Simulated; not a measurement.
# The valence band of MoTe2 as photoemission sees it, part 2 of 4

Wanted: projected DOS of MoTe2, weighted into photoemission and X-ray emission spectra, at several levels of theory.

DFT, PBEsol, plane-wave PAW, default files, scalar-relativistic (the session's first sound run).

So far. Step 2 (Self-consistent run, DOS and bands): At this level the gap is 0.69 eV on the path.

### Step 3. With spin–orbit coupling

This step: DFT, PBEsol, plane-wave PAW, default files, with spin-orbit coupling.

Spin–orbit coupling splits and shifts levels of heavy atoms, so the bands are solved again with spinors.

input.yaml reads:

```yaml
crystal:
  lattice:
    - [3.5182, 0.0, 0.0]
    - [-1.7591, 3.0468505756, 0.0]
    - [0.0, 0.0, 13.9736]
  atoms:
    - { symbol: Te, position: [0.6666666667, 0.3333333333, 0.379] }
    - { symbol: Te, position: [0.3333333333, 0.6666666667, 0.879] }
    - { symbol: Te, position: [0.6666666667, 0.3333333333, 0.121] }
    - { symbol: Te, position: [0.3333333333, 0.6666666667, 0.621] }
    - { symbol: Mo, position: [0.6666666667, 0.3333333333, 0.75] }
    - { symbol: Mo, position: [0.3333333333, 0.6666666667, 0.25] }
kpoints:
  mp_grid: { grid: [12, 12, 2] }
  band_path:
    path:
      - [[0.0, 0.0, 0.0], [0.5, 0.0, 0.0], [0.333333, 0.333333, 0.0], [0.0, 0.0, 0.0], [0.0, 0.0, 0.5], [0.5, 0.0, 0.5], [0.333333, 0.333333, 0.5], [0.0, 0.0, 0.5]]
      - [[0.5, 0.0, 0.5], [0.5, 0.0, 0.0]]
      - [[0.333333, 0.333333, 0.5], [0.333333, 0.333333, 0.0]]
    npoints: 10
scf:
  occupations: { method: fermi_dirac, width: 0.02 }
  n_extra_bands: 32
hamiltonian:
  xc: pbesol
  pseudopotentials: { kind: paw_fr }
output:
  forces: true
  stress: true
  dos:
    projected: true
    de: 0.05
    e_range: [-30, 12]
    nscf_kmesh: { grid: [18, 18, 4] }
    method: { smearing: { sigma: 0.08, scheme: gaussian } }
  fatbands: true
magnetization:
  noncollinear: true
  spin_orbit: true
```

Run with:

```console
> dft run input.yaml --threads 4 --pin off --max-ram 8192MiB --backend cpu --events-out ev --progress --plain --runs-dir out
```

Numbers of over 12 decimals in the logs are rounded to 6 here.

The program printed:

```text
[...]
non-collinear run that drives no moment, with spin-orbit: no starting moment large enough to seed its density (crystal.atoms[].spin), no starting occupations that ask for one, no magnetisation constraint and no magnetic field, so the semilocal B_xc is pinned to zero
Crystal: 6 atoms, lattice volume = 149.789 Å³
Basis set: ecut = 420 eV, 2909 PW (Γ), exchange–correlation on 48×48×192 points (8 copies of the dense FFT grid, shifted against one another)
Bands: 124, of which v1, the nominal top of the filled ones, is band 92 counted from 1 (91 counted from 0)
Symmetry: 24 space group operations + 24 with time reversal
[...]
k-points: 38 of 288
Projection manifold: j_resolved (fully-relativistic pseudo-atomic orbitals)
[...]
SCF iter   1: F=—  HF=-37417.289922 eV  |F-HF|=—  |Δ(HF+E_count)|=         —  Δρ=5.69e-2  dr2=6.96e0  dr2_m=0.00e0 (ungated)  ethr=3.10e-3  |M|=0.00e0 ∫|m|=0.00e0 μB  |m|>n=0.0e0 m-floor=0.0e0 τ_xc=0.0e0  β_m=0.30  ⟨swp⟩=6.9  Hψ=11294  notcnv=0  defer=510
[...]
spin=Noncollinear: Resta preconditioning applied to the charge; magnetization (m_x, m_y, m_z) channels mix plain (no charge-response kernel on spin).
SCF iter   2: F=—  HF=-37416.064596 eV  |F-HF|=—  |Δ(HF+E_count)|=    1.23e0  Δρ=2.60e-2  dr2=1.55e0  dr2_m=0.00e0 (ungated)  ethr=3.10e-3  |M|=0.00e0 ∫|m|=0.00e0 μB  |m|>n=0.0e0 m-floor=0.0e0 τ_xc=0.0e0  β_m=0.37  ⟨swp⟩=2.0  Hψ=3141  notcnv=0  defer=942
[...]
SCF iter   9: F=-37415.600936 eV  HF=-37415.600936 eV  |F-HF|=3.28e-9  |Δ(HF+E_count)|=   8.36e-8  Δρ=2.11e-6  dr2=8.11e-9  dr2_m=0.00e0 (ungated)  ethr=1.09e-10  |M|=0.00e0 ∫|m|=0.00e0 μB  |m|>n=0.0e0 m-floor=0.0e0 τ_xc=0.0e0  ⟨swp⟩=13.2  Hψ=12918  notcnv=0
SCF 1 converged in 9 iterations: F = -37415.600936 eV  dr2 = 8.11e-9
[...]
NSCF: frozen V_eff on 93 k-points
[...]
SCF converged after 9 iterations
Magnetization: |M| = 0.0000 μB,  M = (+0.0000, +0.0000, +0.0000) μB
Absolute magnetization: 0.0000 μB (∫|m|)
  site 0: m = (+0.0000, +0.0000, +0.0000) μB, |m| = 0.0000 μB  (R = 1.12 Å)
  site 1: m = (+0.0000, +0.0000, +0.0000) μB, |m| = 0.0000 μB  (R = 1.12 Å)
  site 2: m = (+0.0000, +0.0000, +0.0000) μB, |m| = 0.0000 μB  (R = 1.12 Å)
  site 3: m = (+0.0000, +0.0000, +0.0000) μB, |m| = 0.0000 μB  (R = 1.12 Å)
  site 4: m = (+0.0000, +0.0000, +0.0000) μB, |m| = 0.0000 μB  (R = 1.12 Å)
  site 5: m = (+0.0000, +0.0000, +0.0000) μB, |m| = 0.0000 μB  (R = 1.12 Å)
Free energy (F): -37415.600936 eV
[...]
Internal energy: -37415.600936 eV  (E = F + TS)
E sigma→0 (E₀):  -37415.600936 eV
Fermi energy:    12.693276 eV
[...]
--- Forces (eV/Å), atoms counted from 1 ---
  atom   1  Te    -0.00000000    -0.00000000    -0.07875631
  atom   2  Te     0.00000000     0.00000000    -0.07875631
  atom   3  Te    -0.00000000    -0.00000000     0.07875631
  atom   4  Te    -0.00000000     0.00000000     0.07875631
  atom   5  Mo     0.00000000    -0.00000000     0.00000000
  atom   6  Mo    -0.00000000     0.00000000     0.00000000
  max |Σ_I F_I| component: 2.78e-17 eV/Å
--- Stress (GPa, compression-positive) ---
       -1.226397       0.000000       0.000000
       -0.000000      -1.226397       0.000000
        0.000000       0.000000      -0.620306
  P = ⅓ Tr σ = -1.0244 GPa (-10.244 kbar)
--- Band table (eV; the first three rows and the last of 38) ---
  k-point 0: bands = [... 88 lower, 11.9798, 11.9798, 12.3559, 12.3559, 14.8936, 14.8936, 15.0229, 15.0229, ... 28 higher]
  k-point 1: bands = [... 88 lower, 12.2609, 12.2609, 12.2609, 12.2609, 14.9330, 14.9330, 14.9330, 14.9330, ... 28 higher]
  k-point 2: bands = [... 88 lower, 12.1726, 12.1726, 12.2581, 12.2581, 14.7215, 14.7215, 14.8088, 14.8088, ... 28 higher]
  k-point 37: bands = [... 88 lower, 12.0107, 12.0107, 12.2184, 12.2184, 13.2824, 13.2824, 13.3200, 13.3200, ... 28 higher]
```

The job ended after 8 min (4 threads of Arm Neoverse V2, shared host; peak memory 2.5 GiB).

Numbers from this step:

```
free energy                                    : -37415.6009 eV
Fermi energy                                   : 12.69 eV
pressure                                       : -1.024 GPa
gap on the k-mesh                              : 0.7204 eV
share of occupied states in no projected shell : 0.0111 of the occupied states in the window
gap on the path                                : 0.6701 eV
least direct gap on the path                   : 0.9726 eV
```

Electronic bands along the path, in eV, zero at the valence-band maximum; v1 is the highest filled band, c1 the lowest empty one:

```
    point     v4     v3     v2     v1    c1    c2    c3    c4
        Γ  -0.38  -0.38   0.00   0.00  2.54  2.54  2.67  2.67
        M  -0.59  -0.59  -0.33  -0.33  1.23  1.23  1.29  1.29
        K  -0.38  -0.38  -0.05  -0.05  0.92  0.92  0.94  0.94
        Γ  -0.38  -0.38   0.00   0.00  2.54  2.54  2.67  2.67
        A  -0.10  -0.10  -0.10  -0.10  2.58  2.58  2.58  2.58
        L  -0.46  -0.46  -0.46  -0.46  1.26  1.26  1.26  1.26
        H  -0.34  -0.34  -0.14  -0.14  0.93  0.93  0.96  0.96
        A  -0.10  -0.10  -0.10  -0.10  2.58  2.58  2.58  2.58
jump to L  -0.46  -0.46  -0.46  -0.46  1.26  1.26  1.26  1.26
        M  -0.59  -0.59  -0.33  -0.33  1.23  1.23  1.29  1.29
jump to H  -0.34  -0.34  -0.14  -0.14  0.93  0.93  0.96  0.96
        K  -0.38  -0.38  -0.05  -0.05  0.92  0.92  0.94  0.94
```

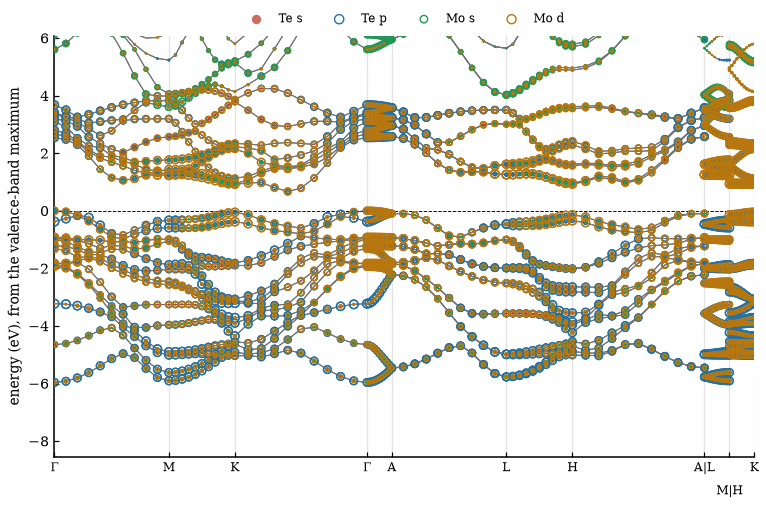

Electronic bands along the path; dots are coloured as in the legend, and their area grows with the weight.

This run's widths, added to any smearing of the DOS itself: Gaussian 0.3 eV, Lorentzian 0.05 eV plus 0.08 an eV of depth. The intensity by binding energy, zero at the valence-band maximum; values in % of the maximum within 13 eV:

```
binding energy (eV)  21.2 eV  100 eV  1486.7 eV  5950 eV
                  0     16.8    5.40       16.4     10.9
                  2     81.3    30.3       82.9     63.5
                  4     42.8    23.7       48.7     46.4
                  6     8.98    6.32       11.0     11.6
                  8     1.15    4.37       3.30     4.85
                 10     2.98    37.1       22.1     37.2
                 12        -    53.3       30.2     53.0
                 14        -    6.14       3.55     6.11
```

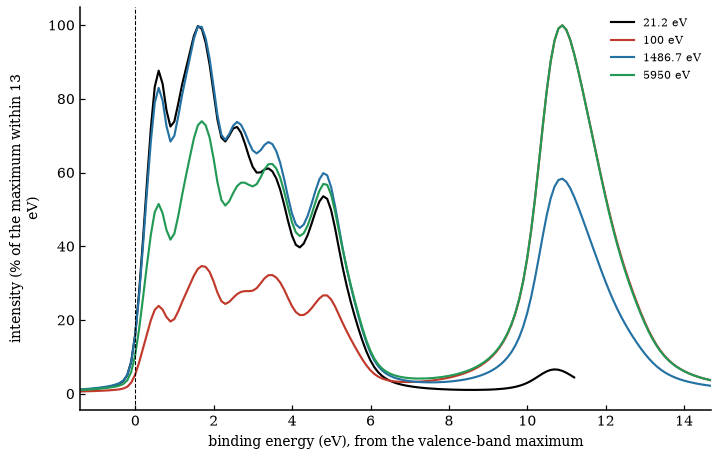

Intensity against binding energy.

Spectra as before, but with a recipe of its own (widths, and in some runs the light), which changes peak heights and what is resolved: Gaussian 0.3 eV, Lorentzian 0.05 eV plus 0.08 times the binding energy, linear light, analyser at 0°, Fermi edge at 300 K; some photon energies differ too.

Side by side:

```
                         quantity  this run  base run  difference
             gap on the path (eV)    0.6701    0.6851     -0.0150
least direct gap on the path (eV)    0.9726     1.038     -0.0654
           gap on the k-mesh (eV)   0.72042   0.73700     -0.0166
```

The two runs differ clearly in the least direct gap on the path: 0.973 eV against 1.04 eV.

### Step 4. With a Hubbard U

This step: DFT, PBEsol+U, plane-wave PAW, default files, scalar-relativistic.

Semilocal functionals spread d and f electrons too much; a Hubbard U localises them.

Edit input.yaml of step 3 so:

```diff
@@ -22,6 +22,7 @@
   occupations: { method: fermi_dirac, width: 0.02 }
-  n_extra_bands: 32
+  n_extra_bands: 16
 hamiltonian:
   xc: pbesol
-  pseudopotentials: { kind: paw_fr }
+  pseudopotentials: { kind: paw }
+  hubbard: [{ species: Mo, l: d, u_eff: 4.4 }]
 output:
@@ -34,6 +35,2 @@
     nscf_kmesh: { grid: [18, 18, 4] }
-    method: { smearing: { sigma: 0.08, scheme: gaussian } }
   fatbands: true
-magnetization:
-  noncollinear: true
-  spin_orbit: true
```

The program printed:

```text
Te: projections on atomic orbitals take those of the free atom [Kr] 4d10 5s2 5p4, of charge +0.00 (hamiltonian.pseudopotentials.projection_atoms); the dataset's partial waves leave at most 7.8e-6 of an orbital's norm unspanned inside its sphere
Mo: projections on atomic orbitals take those of the free atom [Ar 3d10] 4s2 4p6 4d5 5s1, of charge +0.00 (hamiltonian.pseudopotentials.projection_atoms); the dataset's partial waves leave at most 6.0e-6 of an orbital's norm unspanned inside its sphere
[...]
Crystal: 6 atoms, lattice volume = 149.789 Å³
Basis set: ecut = 420 eV, 2909 PW (Γ), exchange–correlation on 48×48×192 points (8 copies of the dense FFT grid, shifted against one another)
Bands: 62, of which v1, the nominal top of the filled ones, is band 46 counted from 1 (45 counted from 0)
Symmetry: 24 space group operations
[...]
k-points: 38 of 288
[...]
SCF iter   1: F=—  HF=-37393.399509 eV  |F-HF|=—  |Δ(HF+E_count)|=         —  Δρ=5.67e-2  dr2=6.87e0  ethr=3.10e-3  ⟨swp⟩=6.7  Hψ=9571  notcnv=0  defer=50
[...]
SCF iter   9: F=-37391.842234 eV  HF=-37391.842234 eV  |F-HF|=1.42e-8  |Δ(HF+E_count)|=   2.01e-7  Δρ=3.24e-6  dr2=3.40e-8  ethr=1.09e-10  ⟨swp⟩=12.9  Hψ=11792  notcnv=0
SCF 1 converged in 9 iterations: F = -37391.842234 eV  dr2 = 3.40e-8
[...]
SCF converged after 9 iterations
Free energy (F): -37391.842234 eV
[...]
Internal energy: -37391.842234 eV  (E = F + TS)
E sigma→0 (E₀):  -37391.842234 eV
Fermi energy:    12.582490 eV
[...]
--- Forces (eV/Å), atoms counted from 1 ---
  atom   1  Te     0.00000000    -0.00000000    -0.16959035
  atom   2  Te    -0.00000000     0.00000000    -0.16959035
  atom   3  Te     0.00000000    -0.00000000     0.16959035
  atom   4  Te    -0.00000000     0.00000000     0.16959035
  atom   5  Mo     0.00000000    -0.00000000     0.00000000
  atom   6  Mo    -0.00000000     0.00000000     0.00000000
  max |Σ_I F_I| component: 2.78e-17 eV/Å
--- Stress (GPa, compression-positive) ---
       -1.759799      -0.000000       0.000000
        0.000000      -1.759799       0.000000
        0.000000       0.000000      -1.400988
  P = ⅓ Tr σ = -1.6402 GPa (-16.402 kbar)
--- Band table (eV; the first three rows and the last of 38) ---
  k-point 0: bands = [... 42 lower, 11.3024, 11.3024, 12.0015, 12.1571, 15.2143, 15.2143, 15.3463, 15.3463, ... 12 higher]
  k-point 1: bands = [... 42 lower, 11.2845, 11.2845, 12.1161, 12.1161, 15.2495, 15.2495, 15.2495, 15.2495, ... 12 higher]
  k-point 2: bands = [... 42 lower, 11.1746, 11.2802, 12.0572, 12.1939, 14.8510, 14.9562, 14.9657, 15.0964, ... 12 higher]
  k-point 37: bands = [... 42 lower, 10.3200, 10.3200, 11.9964, 11.9964, 13.1046, 13.1046, 13.9268, 13.9268, ... 12 higher]
Occupation matrices written to <dir>
```

It took 29 s on 4 threads; peak memory 1.2 GiB; 1.9 min of CPU time.

This step gave:

```
free energy                                    : -37391.8422 eV
Fermi energy                                   : 12.58 eV
pressure                                       : -1.640 GPa
gap on the k-mesh                              : 0.7395 eV
share of occupied states in no projected shell : 0.0107 of the occupied states in the window
gap on the path                                : 0.668 eV
least direct gap on the path                   : 0.9475 eV
valence top on path                            : 0.0251 eV
```

Electronic bands along the path, in eV, zero at the valence-band maximum; v1 is the highest filled band, c1 the lowest empty one:

```
    point     v4     v3     v2     v1    c1    c2    c3    c4
        Γ  -0.91  -0.91  -0.21  -0.06  3.00  3.00  3.13  3.13
        M  -1.01  -1.00  -0.51  -0.22  1.28  1.34  1.39  1.76
        K  -1.73  -1.73  -0.32  -0.07  0.88  0.88  1.23  2.28
        Γ  -0.91  -0.91  -0.21  -0.06  3.00  3.00  3.13  3.13
        A  -0.93  -0.93  -0.10  -0.10  3.03  3.03  3.03  3.03
        L  -0.99  -0.99  -0.37  -0.37  1.30  1.30  1.60  1.60
        H  -1.90  -1.90  -0.22  -0.22  0.89  0.89  1.71  1.71
        A  -0.93  -0.93  -0.10  -0.10  3.03  3.03  3.03  3.03
jump to L  -0.99  -0.99  -0.37  -0.37  1.30  1.30  1.60  1.60
        M  -1.01  -1.00  -0.51  -0.22  1.28  1.34  1.39  1.76
jump to H  -1.90  -1.90  -0.22  -0.22  0.89  0.89  1.71  1.71
        K  -1.73  -1.73  -0.32  -0.07  0.88  0.88  1.23  2.28
```

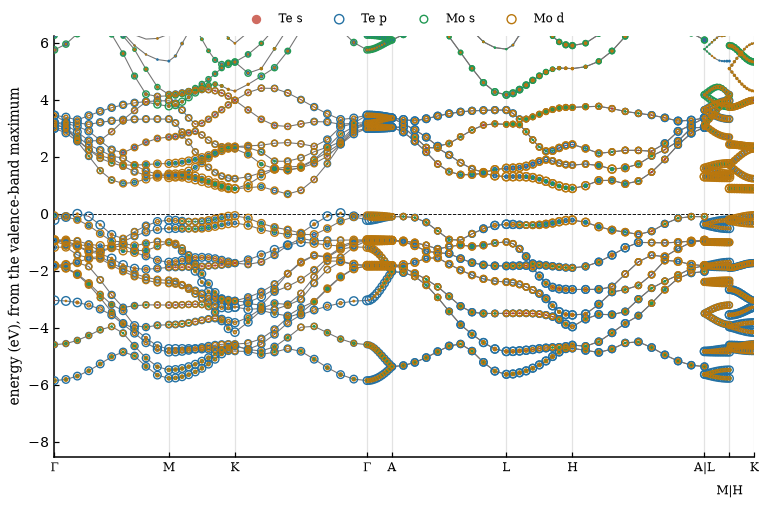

Electronic bands along the path; dots are coloured as in the legend, and their area grows with the weight.

This run's widths, added to any smearing of the DOS itself: Gaussian 0.1 eV, Lorentzian 0.05 eV plus 0.05 an eV of depth. The intensity by binding energy, zero at the valence-band maximum; values in % of the maximum within 13 eV:

```
binding energy (eV)  21.2 eV  100 eV  150 eV  1486.7 eV  9251.7 eV
                 -1    0.942   0.434    1.05       1.02      0.589
                  0     10.7    4.00    10.3       11.2       6.30
                  1     76.6    19.5    77.3       72.3       29.2
                  2     59.6    18.7    60.2       58.9       27.7
                  3     51.2    22.2    51.0       55.3       32.9
                  4     32.3    15.6    31.5       36.3       23.6
                  5     39.7    19.0    36.6       44.6       29.4
                  6     3.88    2.60    4.22       4.81       3.61
                  7     1.07    1.62    2.03       1.86       1.86
                  8    0.654    2.34    2.46       1.94       2.45
                  9    0.684    5.17    5.04       3.64       5.23
                 10     2.60    27.7    26.5       18.5       27.7
                 11     6.01    90.1    83.9       58.7       90.1
                 12        -    39.1    35.3       24.7       38.7
                 13        -    10.7    9.62       6.68       10.5
                 14        -    2.88    2.66       1.88       2.86
```

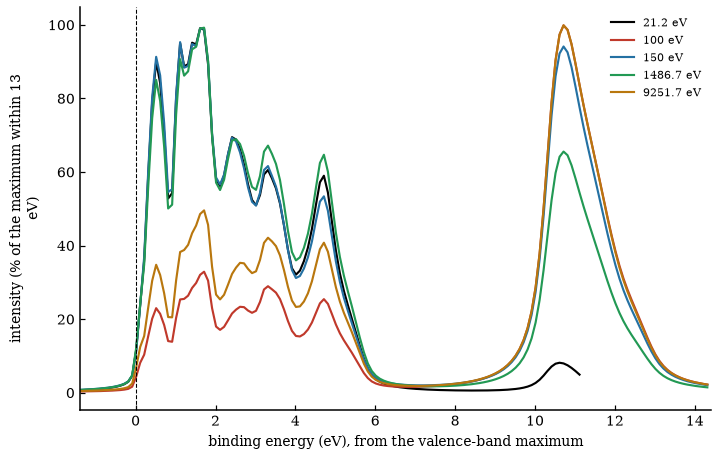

Intensity, plotted against binding energy.

Spectra as before, but with a recipe of its own (widths, and in some runs the light), which changes peak heights and what is resolved: Gaussian 0.1 eV, Lorentzian 0.05 eV plus 0.05 times the binding energy, linear light, analyser at 10°, Fermi edge at 300 K; some photon energies differ too.

The two runs compared:

```
                         quantity  this run  base run  difference
             gap on the path (eV)     0.668    0.6851     -0.0171
least direct gap on the path (eV)    0.9475     1.038     -0.0905
           gap on the k-mesh (eV)   0.73952   0.73700     0.00253
```

One result that differs is the least direct gap on the path, 0.948 eV against 1.04 eV.

[end of part 2 of 4]

[Logs are printed without paths, hosts, clocks, repeated set-up lines and the standing remarks that a program may print on its own settings, such as how far it seeks lower states.]

[Hosts, paths, dates, database ids (printed as entryN), source tags and the programs' standing remarks are cut or masked in the printed files.]

[Maps of the electrostatic potential energy from the program leave out the sawtooth potential of an applied field or a dipole correction, so their vacuum need not be flat; work functions include it.]

[Peak lists hold at most the 14 tallest peaks of each spectrum; further lines can be left out.]
